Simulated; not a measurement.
# N_i (void) in Al2O3 (R-3c), charge 0

One charge state (0) of a interstitial in Al2O3 (R-3c), run in a cell of 80 host atoms with 1 N put in.

Main program and level: unnamed code; plane-wave PAW DFT, PBEsol; relaxation and single points of a defect supercell.

**1. Set-up**

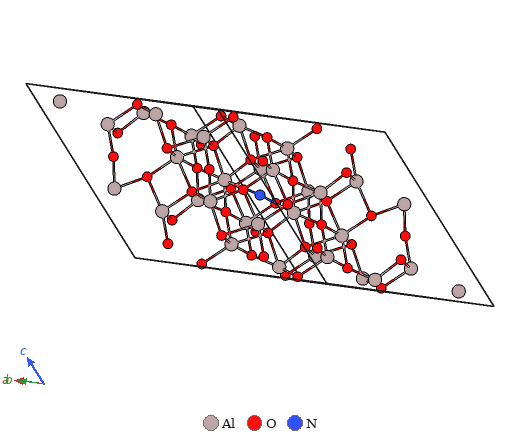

The cell as given, from a free direction (aluminium light grey, oxygen red, nitrogen blue). Bonds to atoms that aren't drawn are left out.

The cell holds 81 atoms: 32 Al, 48 O and 1 N. Cell: a = 10.278 Å, b = 10.278 Å, c = 10.278 Å, α = 55.3°, β = 55.3°, γ = 55.3°. It derives from Al2O3 (space group R-3c). Nearest the centre at fractional (0.495, 0.496, 0.009): N81 at 0.00 Å, Al63 at 1.93 Å, Al12 at 1.93 Å, O47 at 1.93 Å, O10 at 1.93 Å, O59 at 1.98 Å, O28 at 1.98 Å, O75 at 2.04 Å.

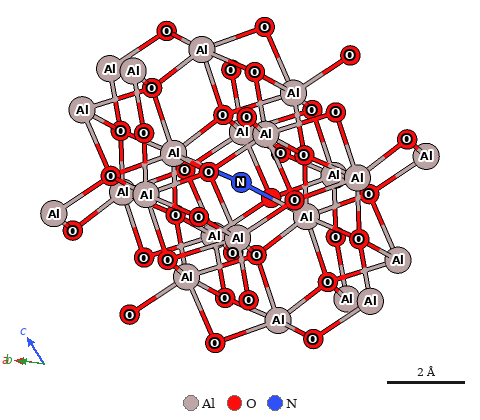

The atoms within 5 Å of the centre.

Structure file:

```xyz
81
Lattice="4.7733 2.7559 8.6752 -4.7733 2.7559 8.6752 0.0000 -5.5117 8.6752" Properties=species:S:1:pos:R:3 pbc="T T T"
Al    0.0000    0.0000    8.4317
Al    0.0000    0.0000   11.0876
Al    0.0000    0.0000    1.9253
Al    0.0000    0.0000    4.5811
O     0.9268   -1.3779    5.4220
O     1.6567    0.1137    7.5908
O    -1.6567   -0.1137    5.4220
O     0.7299    1.4916    5.4220
O    -0.7299   -1.4916    7.5908
O    -0.9268    1.3779    7.5908
Al    0.0000   -2.7559   12.7694
Al    0.0000   -2.7559   15.4252
Al    0.0000   -2.7559    6.2629
Al    0.0000   -2.7559    8.9188
O     0.9268   -4.1338    9.7597
O     1.6567   -2.6422   11.9285
O    -1.6567   -2.8696    9.7597
O     0.7299   -1.2642    9.7597
O    -0.7299   -4.2475   11.9285
O    -0.9268   -1.3779   11.9285
Al   -2.3867    1.3779   12.7694
Al   -2.3867    1.3779   15.4252
Al   -2.3867    1.3779    6.2629
Al   -2.3867    1.3779    8.9188
O    -1.4598    0.0000    9.7597
O    -0.7299    1.4916   11.9285
O    -4.0434    1.2642    9.7597
O    -1.6567    2.8696    9.7597
O    -3.1166   -0.1137   11.9285
O    -3.3135    2.7559   11.9285
Al   -2.3867   -1.3779   17.1070
Al   -2.3867   -1.3779   19.7628
Al   -2.3867   -1.3779   10.6005
Al   -2.3867   -1.3779   13.2564
O    -1.4598   -2.7559   14.0973
O    -0.7299   -1.2642   16.2661
O    -4.0434   -1.4916   14.0973
O    -1.6567    0.1137   14.0973
O    -3.1166   -2.8696   16.2661
O    -3.3135    0.0000   16.2661
Al    2.3867    1.3779   12.7694
Al    2.3867    1.3779   15.4252
Al    2.3867    1.3779    6.2629
Al    2.3867    1.3779    8.9188
O     3.3135    0.0000    9.7597
O     4.0434    1.4916   11.9285
O     0.7299    1.2642    9.7597
O     3.1166    2.8696    9.7597
O     1.6567   -0.1137   11.9285
O     1.4598    2.7559   11.9285
Al    2.3867   -1.3779   17.1070
Al    2.3867   -1.3779   19.7628
Al    2.3867   -1.3779   10.6005
Al    2.3867   -1.3779   13.2564
O     3.3135   -2.7559   14.0973
O     4.0434   -1.2642   16.2661
O     0.7299   -1.4916   14.0973
O     3.1166    0.1137   14.0973
O     1.6567   -2.8696   16.2661
O     1.4598    0.0000   16.2661
Al    0.0000    2.7559   17.1070
Al    0.0000    2.7559   19.7628
Al    0.0000    2.7559   10.6005
Al    0.0000    2.7559   13.2564
O     0.9268    1.3779   14.0973
O     1.6567    2.8696   16.2661
O    -1.6567    2.6422   14.0973
O     0.7299    4.2475   14.0973
O    -0.7299    1.2642   16.2661
O    -0.9268    4.1338   16.2661
Al    0.0000    0.0000   21.4446
Al    0.0000    0.0000   24.1004
Al    0.0000    0.0000   14.9382
Al    0.0000    0.0000   17.5940
O     0.9268   -1.3779   18.4349
O     1.6567    0.1137   20.6037
O    -1.6567   -0.1137   18.4349
O     0.7299    1.4916   18.4349
O    -0.7299   -1.4916   20.6037
O    -0.9268    1.3779   20.6037
N    -0.0052    2.6795    8.6753
```

Screening for the image-charge correction: ε∞ = (3.29, 3.29, 3.26), ε0 = (9.66, 9.66, 11.75), from a response run on this crystal (DFPT, PBEsol) at that run's own cell.

The cell's shortest repeat is 9.5 Å.

Spin is on, and the cell's moment is fixed at 1 μB.

**2. Relaxation, PBEsol**

Each atom starts 0.05 Å or so off its site in a random direction. Forces are taken at one point at (¼, ¼, ¼). The electron count is odd, so at least one spin is unpaired; this run locks the moment at 1 μB.

The input, q0_M1.relax/input.yaml:

```yaml
crystal:
  lattice:
    - [2.38665266, 1.37793456, 4.33762254]
    - [-2.38665266, 1.37793456, 4.33762254]
    - [0.0, -2.75586912, 4.33762254]
  atoms:
    - { symbol: Al, position: [0.6479532, 0.6479532, 0.6479532] }
    - { symbol: Al, position: [0.8520468, 0.8520468, 0.8520468] }
    - { symbol: Al, position: [0.1479532, 0.1479532, 0.1479532] }
    - { symbol: Al, position: [0.3520468, 0.3520468, 0.3520468] }
    - { symbol: O, position: [0.44416831, 0.05583169, 0.75] }
    - { symbol: O, position: [0.94416831, 0.25, 0.55583169] }
    - { symbol: O, position: [0.05583169, 0.75, 0.44416831] }
    - { symbol: O, position: [0.75, 0.44416831, 0.05583169] }
    - { symbol: O, position: [0.25, 0.55583169, 0.94416831] }
    - { symbol: O, position: [0.55583169, 0.94416831, 0.25] }
  supercell: [2, 2, 2]
  defects:
    - { interstitial: { symbol: "N", position: [0.494839, 0.495925, 0.009237] } }
basis:
  ecutwfc: 420
  xc_grid: 2
hamiltonian:
  xc: pbesol
  pseudopotentials: { kind: paw, paw: { folder: soft_1 }, xc_functional: pbe }
kpoints:
  mp_grid: { grid: [1, 1, 1], shift: [0.25, 0.25, 0.25] }
magnetization:
  spin_polarized: true
  initial_magnetization: 1
  spin_locking: { lock_magnetization: hard }
scf:
  occupations: { method: fixed }
  max_iter: 60
output:
  forces: true
  charged_corrections: { epsilon: [3.29, 3.29, 3.26], static_epsilon: [9.66, 9.66, 11.75] }
relax:
  f_tol: 0.02
  max_steps: 80
  random_displacement: { amplitude: 0.05, seed: 6856 }
checkpoint:
  write: "../q0_M1.relax.run"
  compress: false
  write_wavefunctions: true
  write_every: 100000
```

Command:

```console
dft run input.yaml --threads 4 --pin off --max-ram 7536MiB --backend cpu --events-out ev --progress --plain --runs-dir out
```

Numbers of over 12 decimals in the logs are rounded to 6 here.

The program printed:

```text
[... repeated set-up lines and file paths are left out, and long positions are rounded to six places ...]
Engine: dft, aarch64-unknown-linux-gnu
Pseudopotentials: kind: paw
Pseudopotential: Al, paw, valence charge 3, recommended cutoff 420 eV (normal), soft_1/Al.paw
Pseudopotential: O, paw, valence charge 6, recommended cutoff 420 eV (normal), soft_1/O.paw
Pseudopotential: N, paw, valence charge 5, recommended cutoff 420 eV (normal), soft_1/N.paw
Functional definition: PBEsol
  exchange = pbesol_x
  correlation = pbesol_c
Crystal: 81 atoms, lattice volume = 684.717 Å³
Basis set: ecut = 420 eV, 13355 PW (Γ), exchange–correlation on 144×144×144 points (8 copies of the dense FFT grid, shifted against one another)
Bands: 276, of which v1, the nominal top of the filled ones, is band 195 counted from 1 (194 counted from 0)
Symmetry: 1 space group operations
k-points: 1
Non-local potential: Al, projectors of the file, l = 0: 2, l = 1: 2, l = 2: 1
Non-local potential: O, projectors of the file, l = 0: 2, l = 1: 2, l = 2: 1
Non-local potential: N, projectors of the file, l = 0: 2, l = 1: 2, l = 2: 1
PAW form: soft (Blöchl's): semilocal exchange-correlation on the pseudo side does not see the compensation charge
PAW frozen core: Al, regenerated for the run's functional, and the local potential with it (the file was generated under x = pbe(κ = 0.804, μ = 0.219515), c = pbe(β = 0.066725))
PAW frozen core: O, regenerated for the run's functional, and the local potential with it (the file was generated under x = pbe(κ = 0.804, μ = 0.219515), c = pbe(β = 0.066725))
PAW frozen core: N, regenerated for the run's functional, and the local potential with it (the file was generated under x = pbe(κ = 0.804, μ = 0.219515), c = pbe(β = 0.066725))
PAW one-centre angular grid: Al, 110 points (default); XC on 64 Gauss nodes
PAW one-centre angular grid: O, 110 points (default); XC on 64 Gauss nodes
PAW one-centre angular grid: N, 110 points (default); XC on 64 Gauss nodes
Initial density: superposition of atomic densities (chi_scale 0.1, normalization cell, long waves kept (reshape's long-wave potential 0.08 eV rms))
Starting moments: Σ|m| = 1 μB on 81 of 81 sites
Initial wavefunctions: pseudopotential atomic-orbital guess
Functional: x = pbesol(κ = 0.804, μ = 0.123457), c = pbesol(β = 0.046)
SCF iter   1: F=—  HF=-44222.849384 eV  |F-HF|=—  |Δ(HF+E_count)|=         —  Δρ=6.16e-2 (↑6.16e-2 ↓5.99e-2)  dr2=9.26e1  dr2_m=6.52e-1  M=1.000 μB ∫|m|=1.027 μB  β_m=0.30  ethr=3.10e-3  ⟨swp⟩=4.0  Hψ=1660  notcnv=0  defer=158
preconditioner: auto → Resta (q_TF=auto, 2.483 Å⁻¹)  ε∞=3.3  [insulator: Δε(μ)=0.381 eV  Ē_g=18.273 eV  n_scr=174 (ndim 8)  ℏωp=28.0 eV  f_vac=0.000  ε∞_Penn≈3.3]
spin=Collinear: Resta preconditioning applied to the charge; magnetization (m = ρ↑ − ρ↓) channel mixes plain (no charge-response kernel on spin).
SCF iter   2: F=—  HF=-44203.132303 eV  |F-HF|=—  |Δ(HF+E_count)|=    1.97e1  Δρ=3.14e-2 (↑3.14e-2 ↓3.03e-2)  dr2=2.39e1  dr2_m=3.50e-1  M=1.000 μB ∫|m|=1.029 μB  β_m=0.44  ethr=3.10e-3  ⟨swp⟩=2.0  Hψ=927  notcnv=0  defer=158
SCF iter   3: F=—  HF=-44196.770395 eV  |F-HF|=—  |Δ(HF+E_count)|=    6.36e0  Δρ=1.28e-2 (↑1.28e-2 ↓1.27e-2)  dr2=2.09e0  dr2_m=6.25e-2  M=1.000 μB ∫|m|=1.073 μB  β_m=0.68  ethr=3.10e-3  ⟨swp⟩=2.5  Hψ=827  notcnv=0  defer=159
SCF iter   4: F=—  HF=-44196.442793 eV  |F-HF|=—  |Δ(HF+E_count)|=   3.28e-1  Δρ=4.80e-3 (↑4.80e-3 ↓4.16e-3)  dr2=3.43e-1  dr2_m=5.51e-3  M=1.000 μB ∫|m|=1.084 μB  β_m=0.56  ethr=5.36e-4  ⟨swp⟩=2.0  Hψ=865  notcnv=0  defer=159
SCF iter   5: F=—  HF=-44196.395972 eV  |F-HF|=—  |Δ(HF+E_count)|=   4.68e-2  Δρ=1.36e-3 (↑1.36e-3 ↓1.08e-3)  dr2=2.25e-2  dr2_m=5.40e-4  M=1.000 μB ∫|m|=1.106 μB  β_m=0.56  ethr=8.83e-5  ⟨swp⟩=3.0  Hψ=792  notcnv=0  defer=159
SCF iter   6: F=—  HF=-44196.397842 eV  |F-HF|=—  |Δ(HF+E_count)|=   1.87e-3  Δρ=4.04e-4 (↑4.04e-4 ↓3.88e-4)  dr2=2.12e-3  dr2_m=1.54e-4  M=1.000 μB ∫|m|=1.106 μB  β_m=0.66  ethr=5.79e-6  ⟨swp⟩=2.0  Hψ=694  notcnv=0  defer=159
SCF iter   7: F=—  HF=-44196.399883 eV  |F-HF|=—  |Δ(HF+E_count)|=   2.04e-3  Δρ=2.34e-4 (↑2.14e-4 ↓2.34e-4)  dr2=5.46e-4  dr2_m=1.49e-4  M=1.000 μB ∫|m|=1.113 μB  β_m=0.67  ethr=5.44e-7  ⟨swp⟩=2.0  Hψ=895  notcnv=0  defer=159
SCF iter   8: F=—  HF=-44196.400165 eV  |F-HF|=—  |Δ(HF+E_count)|=   2.82e-4  Δρ=1.94e-4 (↑1.91e-4 ↓1.94e-4)  dr2=5.33e-5  dr2_m=2.19e-4  M=1.000 μB ∫|m|=1.121 μB  β_m=0.83  ethr=1.40e-7  ⟨swp⟩=2.0  Hψ=788  notcnv=0  defer=159
SCF iter   9: F=—  HF=-44196.400471 eV  |F-HF|=—  |Δ(HF+E_count)|=   3.06e-4  Δρ=2.54e-4 (↑2.54e-4 ↓2.20e-4)  dr2=9.96e-6  dr2_m=3.50e-4  M=1.000 μB ∫|m|=1.134 μB  β_m=0.83  ethr=2.57e-9  ⟨swp⟩=5.0  Hψ=1635  notcnv=0
SCF iter  10: F=-44196.403161 eV  HF=-44196.402499 eV  |F-HF|=6.62e-4  |Δ(HF+E_count)|=   2.03e-3  Δρ=4.71e-4 (↑4.71e-4 ↓4.16e-4)  dr2=1.32e-4  dr2_m=1.18e-3  M=1.000 μB ∫|m|=1.199 μB  β_m=0.92  ethr=2.56e-9  ⟨swp⟩=6.0  Hψ=2169  notcnv=0  recentre
SCF iter  11: F=-44196.404649 eV  HF=-44196.403689 eV  |F-HF|=9.60e-4  |Δ(HF+E_count)|=   1.19e-3  Δρ=5.35e-4 (↑5.35e-4 ↓4.83e-4)  dr2=6.60e-5  dr2_m=1.59e-3  M=1.000 μB ∫|m|=1.228 μB  β_m=0.56  ethr=2.56e-9  ⟨swp⟩=4.0  Hψ=1084  notcnv=0  defer=159
SCF iter  12: F=-44196.411616 eV  HF=-44196.410019 eV  |F-HF|=1.60e-3  |Δ(HF+E_count)|=   6.33e-3  Δρ=7.56e-4 (↑7.56e-4 ↓7.17e-4)  dr2=5.63e-4  dr2_m=3.01e-3  M=1.000 μB ∫|m|=1.352 μB  β_m=0.90  ethr=2.56e-9  ⟨swp⟩=4.5  Hψ=1474  notcnv=0  defer=159
SCF iter  13: F=-44196.400238 eV  HF=-44196.400127 eV  |F-HF|=1.10e-4  |Δ(HF+E_count)|=   9.89e-3  Δρ=1.90e-4 (↑1.90e-4 ↓1.68e-4)  dr2=1.61e-5  dr2_m=1.96e-4  M=1.000 μB ∫|m|=1.119 μB  β_m=0.68  ethr=2.56e-9  ⟨swp⟩=5.0  Hψ=1767  notcnv=0  defer=159  recentre
SCF iter  14: F=-44196.416310 eV  HF=-44196.426985 eV  |F-HF|=1.07e-2  |Δ(HF+E_count)|=   2.69e-2  Δρ=1.68e-3 (↑1.53e-3 ↓1.68e-3)  dr2=2.15e-2  dr2_m=2.93e-3  M=1.000 μB ∫|m|=1.593 μB  β_m=0.73  ethr=2.56e-9  ⟨swp⟩=7.0  Hψ=2420  notcnv=0
SCF iter  15: F=-44196.383876 eV  HF=-44196.397494 eV  |F-HF|=1.36e-2  |Δ(HF+E_count)|=   2.95e-2  Δρ=3.00e-3 (↑3.00e-3 ↓2.41e-3)  dr2=4.64e-2  dr2_m=1.75e-2  M=1.000 μB ∫|m|=1.875 μB  β_m=0.99  ethr=2.56e-9  ⟨swp⟩=5.0  Hψ=2037  notcnv=0  defer=159  recentre
SCF iter  16: F=-44196.406361 eV  HF=-44196.405264 eV  |F-HF|=1.10e-3  |Δ(HF+E_count)|=   7.77e-3  Δρ=5.64e-4 (↑5.35e-4 ↓5.64e-4)  dr2=9.89e-5  dr2_m=1.85e-3  M=1.000 μB ∫|m|=1.261 μB  β_m=0.99  ethr=2.56e-9  ⟨swp⟩=6.0  Hψ=1869  notcnv=0  defer=159  recentre
[...]
relax step   8: F+E_penalty+E_count = -44201.69697975 eV  Δ(F+E_penalty+E_count) = -4.606e-1 eV  max|allowed force component| = 5.687e-1 eV/Å  Δτ_max = 0.2000 Å  (6 SCF iters, dr2 threshold 1.00e-4 eV, accepted)
relax step   9: F+E_penalty+E_count = -44201.75878295 eV  Δ(F+E_penalty+E_count) = -6.180e-2 eV  max|allowed force component| = 5.997e-1 eV/Å  Δτ_max = 0.2000 Å  (7 SCF iters, dr2 threshold 2.03e-5 eV, accepted)
relax step  10: F+E_penalty+E_count = -44201.88817060 eV  Δ(F+E_penalty+E_count) = -1.294e-1 eV  max|allowed force component| = 6.061e-1 eV/Å  Δτ_max = 0.2000 Å  (7 SCF iters, dr2 threshold 2.26e-5 eV, accepted)
relax step  11: F+E_penalty+E_count = -44201.95615954 eV  Δ(F+E_penalty+E_count) = -6.799e-2 eV  max|allowed force component| = 7.614e-1 eV/Å  Δτ_max = 0.1706 Å  (6 SCF iters, dr2 threshold 1.00e-4 eV, accepted)
relax step  12: F+E_penalty+E_count = -44202.11923822 eV  Δ(F+E_penalty+E_count) = -1.631e-1 eV  max|allowed force component| = 7.646e-1 eV/Å  Δτ_max = 0.2000 Å  (7 SCF iters, dr2 threshold 1.00e-4 eV, accepted)
relax step  13: F+E_penalty+E_count = -44202.14327944 eV  Δ(F+E_penalty+E_count) = -2.404e-2 eV  max|allowed force component| = 5.093e-1 eV/Å  Δτ_max = 0.0502 Å  (5 SCF iters, dr2 threshold 1.00e-4 eV, accepted)
relax step  14: F+E_penalty+E_count = -44202.18837107 eV  Δ(F+E_penalty+E_count) = -4.509e-2 eV  max|allowed force component| = 2.298e-1 eV/Å  Δτ_max = 0.1742 Å  (6 SCF iters, dr2 threshold 1.00e-4 eV, accepted)
relax step  15: F+E_penalty+E_count = -44202.20013482 eV  Δ(F+E_penalty+E_count) = -1.176e-2 eV  max|allowed force component| = 6.895e-2 eV/Å  Δτ_max = 0.0345 Å  (5 SCF iters, dr2 threshold 1.08e-5 eV, accepted)
relax step  16: F+E_penalty+E_count = -44202.20203774 eV  Δ(F+E_penalty+E_count) = -1.903e-3 eV  max|allowed force component| = 2.292e-2 eV/Å  Δτ_max = 0.0269 Å  (7 SCF iters, dr2 threshold 4.28e-7 eV, accepted)
SCF iter   1: F=—  HF=-44202.201626 eV  |F-HF|=—  |Δ(HF+E_count)|=         —  Δρ=2.68e-4 (↑2.41e-4 ↓2.68e-4)  dr2=4.61e-4  dr2_m=2.06e-4  M=1.000 μB ∫|m|=1.068 μB  β_m=0.30  ethr=1.27e-6  ⟨swp⟩=4.5  Hψ=1080  notcnv=0  defer=159
SCF iter   2: F=—  HF=-44202.201631 eV  |F-HF|=—  |Δ(HF+E_count)|=   4.26e-6  Δρ=1.81e-4 (↑1.72e-4 ↓1.81e-4)  dr2=2.10e-4  dr2_m=1.04e-4  M=1.000 μB ∫|m|=1.068 μB  β_m=0.62  ethr=1.18e-7  ⟨swp⟩=2.0  Hψ=910  notcnv=0  defer=152
SCF iter   3: F=—  HF=-44202.201665 eV  |F-HF|=—  |Δ(HF+E_count)|=   3.38e-5  Δρ=2.30e-5 (↑2.14e-5 ↓2.30e-5)  dr2=5.23e-6  dr2_m=8.21e-7  M=1.000 μB ∫|m|=1.068 μB  β_m=0.65  ethr=5.39e-8  ⟨swp⟩=2.0  Hψ=790  notcnv=0  defer=152
SCF iter   4: F=—  HF=-44202.202140 eV  |F-HF|=—  |Δ(HF+E_count)|=   4.76e-4  Δρ=1.05e-5 (↑7.61e-6 ↓1.05e-5)  dr2=8.68e-7  dr2_m=1.38e-7  M=1.000 μB ∫|m|=1.068 μB  β_m=0.72  ethr=1.35e-9  ⟨swp⟩=2.0  Hψ=789  notcnv=0  defer=152
iter 5 did not close the SCF: its close was put off for a magnetic moment that had not settled (scf_convergence_deferred on its scf_iter line)
SCF iter   5: F=-44202.202140 eV  HF=-44202.202140 eV  |F-HF|=1.17e-8  |Δ(HF+E_count)|=   3.71e-8  Δρ=2.96e-6 (↑2.50e-6 ↓2.96e-6)  dr2=8.44e-8  dr2_m=1.63e-8  M=1.000 μB ∫|m|=1.068 μB  β_m=0.74  ethr=2.57e-11  ⟨swp⟩=2.0  Hψ=1738  notcnv=0
SCF iter   6: F=-44202.202140 eV  HF=-44202.202140 eV  |F-HF|=4.03e-9  |Δ(HF+E_count)|=   8.80e-9  Δρ=7.91e-7 (↑7.65e-7 ↓7.91e-7)  dr2=9.45e-9  dr2_m=8.41e-10  M=1.000 μB ∫|m|=1.068 μB  ethr=2.17e-11  ⟨swp⟩=2.0  Hψ=1609  notcnv=0
SCF 17 converged in 6 iterations: F = -44202.202140 eV  dr2 = 9.45e-9
relax step  17: F+E_penalty+E_count = -44202.20214043 eV  Δ(F+E_penalty+E_count) = -1.027e-4 eV  max|allowed force component| = 2.713e-3 eV/Å  Δτ_max = 0.0049 Å  (6 SCF iters, accepted)
NSCF: frozen V_eff on 1 k-points
the band table was solved once a step of the walk had ended and its energy, with any forces and stress, was formed, with the checks that follow a solve (2840 applications of the Hamiltonian). They found nothing against the state; [...]
SCF converged after 6 iterations
Stability checked in part: among states of this total moment the steps that led to this state did not find it unstable. No probe was made; neither looks for a lower state of another moment (fixed_total_moment; see scf.lower_state_search)
Magnetization: 1.0000 μB (195.0000 up, 194.0000 down)
Absolute magnetization: 1.0704 μB (∫|ρ↑−ρ↓|, with the PAW one-centre terms)
Spin contamination: 0.0021 ħ² per cell (⟨S²⟩ above its minimum at these occupations)
Per-site moments (μB) at R_I (Å): [(0.00467445, 0.737854), (0.000209615, 0.732998), (0.000382778, 0.754799), [... 78 left out ...]
Free energy (F): -44202.202140 eV
Harris-Foulkes:  -44202.202140 eV  (|F-HF|=4.03e-9)
Internal energy: -44202.202140 eV  (E = F + TS)
E sigma→0 (E₀):  -44202.202140 eV
Fermi energy:    9.356303 (↑ 9.356303, ↓ 9.162125) eV
--- Per-component energies (eV) ---
  E_band       = 494.977959
  E_kinetic    = 9241.525316
  E_local      = -15857.427959  (includes V_loc(G=0)·N_el)
  E_nonlocal   = 2869.512050
  E_hartree    = 5993.274594
  E_xc         = -4743.078771
  E_vxc        = -5494.603078  (∫ρ·V_xc dr)
  E_paw        = -22306.107319  (= ΣΔE_a)
  E_vpaw       = -2250.616793  (= ΣTr[D̂ρ^β])
  E_aug_tail   = 0.038863  (compensation charges beyond the density's cutoff)
  E_ewald      = -19402.273282
  E_core_change = 2.334369  (= ΣΔE_core)
  E_smearing   = -0.000000  (= −TS)
  E_closure    = 0.000000  (closes the sum)
  Σ components = -44202.202140   (vs F -44202.202140, Δ=0.00e0)
--- Forces (eV/Å), atoms counted from 1 ---
  atom   1  Al    -0.00045363     0.00065740     0.00022036
  atom   2  Al    -0.00031522     0.00074849    -0.00061097
  [... 7 atoms left out ...]
  atom  10  O      0.00063393    -0.00065885     0.00071166
  [... 1 atom left out ...]
  atom  12  Al    -0.00094113     0.00049370    -0.00101571
  [... 15 atoms left out ...]
  atom  28  O     -0.00011188     0.00071762     0.00039108
  [... 7 atoms left out ...]
  atom  36  O     -0.00015206     0.00025597     0.00017405
  [... 10 atoms left out ...]
  atom  47  O      0.00027548    -0.00000165    -0.00019173
  [... 11 atoms left out ...]
  atom  59  O      0.00001143     0.00016406     0.00102135
  [... 3 atoms left out ...]
  atom  63  Al    -0.00191616     0.00134346     0.00046823
  [... 11 atoms left out ...]
  atom  75  O      0.00013848    -0.00043236     0.00008131
  [... 5 atoms left out ...]
  atom  81  N      0.00206394    -0.00271368    -0.00058049
  max |Σ_I F_I| component: 5.04e-5 eV/Å
--- Band table (eV) ---
  k-point 0 ↑: bands = ["-13.9456", "-11.4248", "-10.9224", "-10.5479", [... 268 left out ...] "20.6742", "20.7239", "20.7340", "20.7955"]
  k-point 0 ↓: bands = ["-13.6054", "-11.4200", "-10.9185", "-10.5451", [... 268 left out ...] "20.6852", "20.7339", "20.7401", "20.8033"]
--- Relaxed structure (17 steps of the walk, 17 accepted, 0 SCFs on fresh bases) ---
  F+E_penalty+E_count = -44202.20214043 eV   max|allowed force component| = 2.713e-3 eV/Å
  atoms:
    - { symbol: Al, position: [0.312932, 0.314534, 0.338955] }
    - { symbol: Al, position: [0.415059, 0.438634, 0.437884] }
    [... 7 atoms left out ...]
    - { symbol: O, position: [0.282611, 0.468473, 0.128695] }
    [... 1 atom left out ...]
    - { symbol: Al, position: [0.427856, 0.425576, 0.925933] }
    [... 15 atoms left out ...]
    - { symbol: O, position: [0.374278, 0.728963, 0.023149] }
    [... 7 atoms left out ...]
    - { symbol: O, position: [0.473421, 0.625046, 0.776760] }
    [... 10 atoms left out ...]
    - { symbol: O, position: [0.499344, 0.338986, 0.295319] }
    [... 11 atoms left out ...]
    - { symbol: O, position: [0.633412, 0.269055, 0.953881] }
    [... 3 atoms left out ...]
    - { symbol: Al, position: [0.582467, 0.601182, 0.046403] }
    [... 11 atoms left out ...]
    - { symbol: O, position: [0.733629, 0.539313, 0.855171] }
    [... 5 atoms left out ...]
    - { symbol: N, position: [0.584503, 0.391857, 0.129315] }
```

Run time: 5.9 min. Hardware: 4 threads of Arm Neoverse V1, shared host; peak memory 2.3 GiB.

(Part 1 of 2 ends here.)

[Logs are printed without paths, hosts, clocks, repeated set-up lines and the standing remarks that a program may print on its own settings, such as how far it seeks lower states.]

[Hosts, paths, dates, database ids (printed as entryN), source tags and the programs' standing remarks are cut or masked in the printed files.]

[A defect's name tells the site on which it was built; relaxed atoms can leave that site.]

[For some hosts the program warned that the k-mesh of the response run may be too coarse for force constants and the static dielectric constant; such warnings are not shown here.]
